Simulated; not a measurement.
**Run report: MoTe$_{2}$, single-point calculation**

MoTe$_{2}$ (6 atoms in the cell), computed with DFT LDA, scalar-relativistic, plane waves, PAW, no spin polarisation.

The structure derives from a Materials Project entry. It belongs to a series of runs on one base structure; here: band edges sought over the zone. Figures and captions count atoms from 1; the log counts them from 0 in places.

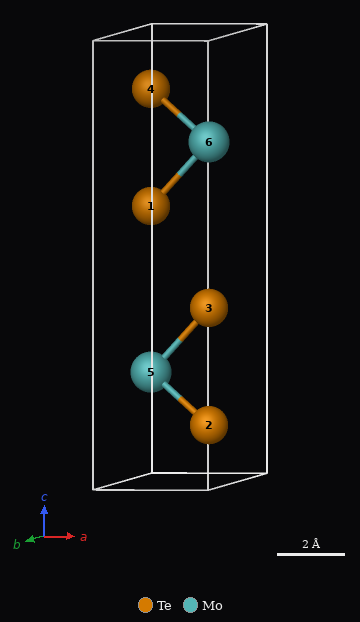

**Figure 1.** The input geometry (ball-and-stick view of the cell of the calculation, seen at an oblique angle; atoms are numbered from 1 in the order of the input).

Input file:
```yaml
crystal:
  lattice:
    - [3.4728898966, 0.0, 0.0]
    - [-1.7364449483, 3.007610875, 0.0]
    - [0.0, 0.0, 13.7686885652]
  atoms:
    - { symbol: Te, position: [0.3333333333, 0.6666666667, 0.6195395448] }
    - { symbol: Te, position: [0.6666666667, 0.3333333333, 0.1195395448] }
    - { symbol: Te, position: [0.6666666667, 0.3333333333, 0.3804604552] }
    - { symbol: Te, position: [0.3333333333, 0.6666666667, 0.8804604552] }
    - { symbol: Mo, position: [0.3333333333, 0.6666666667, 0.25] }
    - { symbol: Mo, position: [0.6666666667, 0.3333333333, 0.75] }
basis:
  ecutwfc: 420
  xc_grid: 2
kpoints:
  mp_grid: { grid: [12, 12, 2] }
  band_path: { path: [VBM, CBM], npoints: 2 }
hamiltonian:
  xc: lda
scf:
  occupations: { method: gaussian, width: 0.01 }
output:
  forces: true
  stress: true
  eigenvalues: true
```

Run on 4 threads of Arm Neoverse V2, 24 GiB of memory available, shared host.

Launch command:
```bash
dft run input.yaml --threads 4 --pin off --max-ram 8192MiB --backend cpu --events-out ev --progress --plain --runs-dir out
```

The program's output:
```
Engine: dft, aarch64-unknown-linux-gnu
Pseudopotentials: kind: paw
Pseudopotential: Te, paw, valence charge 16, recommended cutoff 420 eV (normal), Te.paw
Pseudopotential: Mo, paw, valence charge 14, recommended cutoff 420 eV (normal), Mo.paw
Functional definition: SPW92
  exchange = slater_x
  correlation = pw_c
Crystal: 6 atoms, lattice volume = 143.815 Å³
Basis set: ecut = 420 eV, 2813 PW (Γ), exchange–correlation on 48×48×192 points (8 copies of the dense FFT grid, shifted against one another)
Bands: 56, of which v1, the nominal top of the filled ones, is band 46 counted from 1 (45 counted from 0)
Symmetry: 24 space group operations
Space group: P63/mmc (ITA 194), of the structure as read, at distance tolerance 5.2e-5 Å
k-points: 38 of 288
Non-local potential: Te, projectors of the file, l = 0: 2, l = 1: 2, l = 2: 2, l = 3: 2
Non-local potential: Mo, projectors of the file, l = 0: 3, l = 1: 2, l = 2: 2, l = 3: 1
PAW form: soft (Blöchl's): semilocal exchange-correlation on the pseudo side does not see the compensation charge
PAW frozen core: Te, regenerated for the run's functional, and the local potential with it (the file was generated under x = pbe(κ = 0.804, μ = 0.2195149727645171), c = pbe(β = 0.06672455060314922))
PAW frozen core: Mo, regenerated for the run's functional, and the local potential with it (the file was generated under x = pbe(κ = 0.804, μ = 0.2195149727645171), c = pbe(β = 0.06672455060314922))
PAW one-centre angular grid: Te, 590 points (default); XC on 64 Gauss nodes
PAW one-centre angular grid: Mo, 590 points (default); XC on 64 Gauss nodes
Initial density: superposition of atomic densities (neutral atoms: chi_scale 0, normalization atom), corrected by the library's trained network
Initial wavefunctions: pseudopotential atomic-orbital guess
Functional: x = slater, c = lda
SCF iter   1: F=—  HF=-36996.262610 eV  |F-HF|=—  |Δ(HF+E_count)|=         —  Δρ=7.61e-3  dr2=6.35e-2  ethr=1.77e-3  ⟨swp⟩=7.4  Hψ=8219  notcnv=0  defer=2
preconditioner: auto → Resta (q_TF=auto, 2.533 Å⁻¹)  ε∞=6.9  [insulator: Δε(μ)=0.698 eV  Ē_g=7.667 eV  σ=0.010 eV  W_gap=1.00  n_scr=52 (ndim 8)  ℏωp=18.6 eV  f_vac=0.015  D(μ)=0.00/eV (n_scr^D=0)  ε∞_Penn≈6.9]
SCF iter   2: F=—  HF=-36996.256696 eV  |F-HF|=—  |Δ(HF+E_count)|=   5.91e-3  Δρ=3.96e-3  dr2=1.66e-2  ethr=6.91e-5  ⟨swp⟩=3.0  Hψ=3430  notcnv=0  defer=102
SCF iter   3: F=—  HF=-36996.255411 eV  |F-HF|=—  |Δ(HF+E_count)|=   1.28e-3  Δρ=2.16e-3  dr2=4.97e-3  ethr=1.80e-5  ⟨swp⟩=2.7  Hψ=2751  notcnv=0  defer=102
SCF iter   4: F=—  HF=-36996.255025 eV  |F-HF|=—  |Δ(HF+E_count)|=   3.86e-4  Δρ=3.20e-4  dr2=1.40e-4  ethr=5.40e-6  ⟨swp⟩=2.2  Hψ=2547  notcnv=0  defer=102
SCF iter   5: F=—  HF=-36996.255023 eV  |F-HF|=—  |Δ(HF+E_count)|=   2.65e-6  Δρ=7.55e-5  dr2=7.78e-6  ethr=1.53e-7  ⟨swp⟩=2.0  Hψ=2707  notcnv=0  defer=102
SCF iter   6: F=—  HF=-36996.255012 eV  |F-HF|=—  |Δ(HF+E_count)|=   1.05e-5  Δρ=1.74e-5  dr2=6.36e-7  ethr=8.46e-9  ⟨swp⟩=2.5  Hψ=2820  notcnv=0  defer=102
SCF iter   7: F=-36996.255012 eV  HF=-36996.255012 eV  |F-HF|=2.17e-8  |Δ(HF+E_count)|=   1.12e-7  Δρ=6.11e-6  dr2=7.80e-8  ethr=1.09e-10  ⟨swp⟩=10.5  Hψ=8856  notcnv=0
SCF 1 converged in 7 iterations: F = -36996.255012 eV  dr2 = 7.80e-8
  greatest PAW one-centre occupation: 0.999 electrons in one spin orbital (limit 2), on the Te atom at site 2 (counted from 0), in its partial waves of l = 2
```

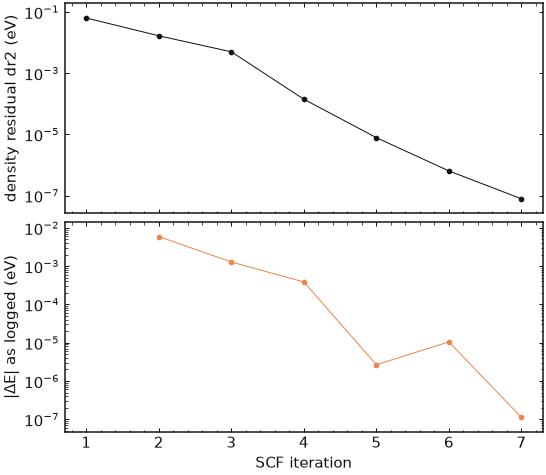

**Figure 2.** Convergence of the self-consistent field: density residual dr2 and size of the energy change against the SCF iteration. The residual falls at every step.

```
NSCF: frozen V_eff on 28 k-points
NSCF: frozen V_eff on 28 k-points
NSCF: frozen V_eff on 28 k-points
NSCF: frozen V_eff on 28 k-points
NSCF: frozen V_eff on 8 k-points
NSCF: frozen V_eff on 13 k-points
NSCF: frozen V_eff on 23 k-points
NSCF: frozen V_eff on 8 k-points
NSCF: frozen V_eff on 23 k-points
NSCF: frozen V_eff on 5 k-points
NSCF: frozen V_eff on 20 k-points
NSCF: frozen V_eff on 5 k-points
NSCF: frozen V_eff on 7 k-points
NSCF: frozen V_eff on 11 k-points
NSCF: frozen V_eff on 5 k-points
NSCF: frozen V_eff on 3 k-points
SCF converged after 7 iterations
Free energy (F): -36996.255012 eV
Harris-Foulkes:  -36996.255012 eV  (|F-HF|=2.17e-8)
Internal energy: -36996.255012 eV  (E = F + TS)
E sigma→0 (E₀):  -36996.255012 eV
Fermi energy:    13.238123 eV
--- Per-component energies (eV) ---
  E_band       = -1104.308773
  E_kinetic    = 1619.243254
  E_local      = -7123.725598  (includes V_loc(G=0)·N_el)
  E_nonlocal   = -920.182631
  E_hartree    = 4015.384362
  E_xc         = -864.318633
  E_vxc        = -882.135064  (∫ρ·V_xc dr)
  E_paw        = -24221.396748  (= ΣΔE_a)
  E_vpaw       = -1828.293585  (= ΣTr[D̂ρ^β])
  E_aug_tail   = -0.000698  (compensation charges beyond the density's cutoff)
  E_ewald      = -9504.918598
  E_core_change = 3.660277  (= ΣΔE_core)
  E_smearing   = -0.000000  (= −TS)
  E_closure    = 0.000000  (closes the sum)
  Σ components = -36996.255012   (vs F -36996.255012, Δ=0.00e0)
--- Forces (eV/Å), atoms counted from 1 ---
  atom   1  Te     0.00000000     0.00000000     0.00384177
  atom   2  Te     0.00000000    -0.00000000     0.00384177
  atom   3  Te     0.00000000    -0.00000000    -0.00384177
  atom   4  Te     0.00000000     0.00000000    -0.00384177
  atom   5  Mo     0.00000000     0.00000000    -0.00000000
  atom   6  Mo     0.00000000    -0.00000000     0.00000000
  max |Σ_I F_I| component: 6.94e-18 eV/Å
--- Stress (GPa, compression-positive) ---
       -0.000912       0.000000      -0.000000
        0.000000      -0.000912       0.000000
       -0.000000       0.000000      -0.003139
  P = ⅓ Tr σ = -0.0017 GPa (-0.017 kbar)
--- Band table (eV; the first three rows and the last of 38) ---
  k-point 0: bands = ["-47.7638", "-47.7638", "-23.7277", "-23.7277", "-23.7271", "-23.7271", "-23.7134", "-23.7134", "-23.7130", "-23.7130", "-23.6621", "-23.6621", "-23.6599", "-23.6599", "-23.6505", "-23.6505", "-23.6485", "-23.6485", "-23.6431", "-23.6413", "-23.6334", "-23.6315", "-22.0144", "-22.0144", "-21.8219", "-21.8219", "-21.8219", "-21.8219", "-0.4390", "-0.0594", "0.4208", "1.0127", "6.7629", "8.2097", "9.5614", "11.0209", "11.0209", "11.0384", "11.0384", "11.7009", "11.8327", "11.8327", "11.8728", "11.8728", "12.6287", "12.8906", "15.8917", "15.8917", "16.0466", "16.0466", "16.1207", "16.1207", "16.4181", "16.4181", "18.7573", "19.2070"]
  k-point 1: bands = ["-47.7638", "-47.7638", "-23.7274", "-23.7274", "-23.7274", "-23.7274", "-23.7132", "-23.7132", "-23.7132", "-23.7132", "-23.6611", "-23.6611", "-23.6611", "-23.6611", "-23.6494", "-23.6494", "-23.6494", "-23.6494", "-23.6423", "-23.6423", "-23.6323", "-23.6323", "-22.0144", "-22.0144", "-21.8219", "-21.8219", "-21.8219", "-21.8219", "-0.3000", "-0.3000", "0.7630", "0.7630", "7.3078", "7.3078", "10.7292", "10.7292", "11.0295", "11.0295", "11.0295", "11.0295", "11.8529", "11.8529", "11.8529", "11.8529", "12.8210", "12.8210", "15.9327", "15.9327", "15.9327", "15.9327", "16.3051", "16.3051", "16.3051", "16.3051", "19.0678", "19.0678"]
  k-point 2: bands = ["-47.7630", "-47.7630", "-23.7269", "-23.7263", "-23.7259", "-23.7253", "-23.7148", "-23.7144", "-23.7117", "-23.7113", "-23.6627", "-23.6625", "-23.6605", "-23.6604", "-23.6528", "-23.6508", "-23.6507", "-23.6486", "-23.6422", "-23.6406", "-23.6324", "-23.6306", "-22.0086", "-22.0086", "-21.8331", "-21.8331", "-21.8239", "-21.8239", "-0.3358", "0.0423", "0.4974", "1.0784", "6.8777", "8.3187", "9.5127", "10.7929", "10.8221", "11.1030", "11.1280", "11.4482", "11.6931", "11.7343", "11.7419", "11.8474", "12.7865", "12.8270", "15.5066", "15.6442", "15.6494", "15.8158", "15.8707", "15.9324", "16.1703", "16.2202", "19.2152", "19.6519"]
  k-point 37: bands = ["-47.7510", "-47.7510", "-23.7370", "-23.7370", "-23.7094", "-23.7094", "-23.6992", "-23.6992", "-23.6986", "-23.6986", "-23.6819", "-23.6819", "-23.6681", "-23.6681", "-23.6563", "-23.6563", "-23.6559", "-23.6559", "-23.6340", "-23.6340", "-23.6173", "-23.6173", "-21.9570", "-21.9570", "-21.9199", "-21.9199", "-21.9064", "-21.9064", "2.2539", "2.2539", "2.4224", "2.4224", "7.9169", "7.9169", "8.0834", "8.0834", "8.7318", "8.7318", "9.1204", "9.1204", "10.1360", "10.1360", "10.8229", "10.8229", "12.6243", "12.6243", "13.9157", "13.9157", "14.4711", "14.4711", "15.3491", "15.3491", "16.5925", "16.5925", "17.9666", "17.9666"]
```

Summary:

- outcome: converged
- space group (tolerance 0.01 Å): P6₃/mmc (194)
- electrons treated: 92
- free energy: −36996.2550 eV
- Fermi energy: 13.238 eV
- gap on the k-point mesh: 0.70 eV
- gap on the band path: 0.64 eV
- pressure: 0.00 GPa
- largest force (length of the vector): 0.004 eV/Å
- wall time: 12 s (CPU time 45 s)
- peak memory: 0.6 GiB
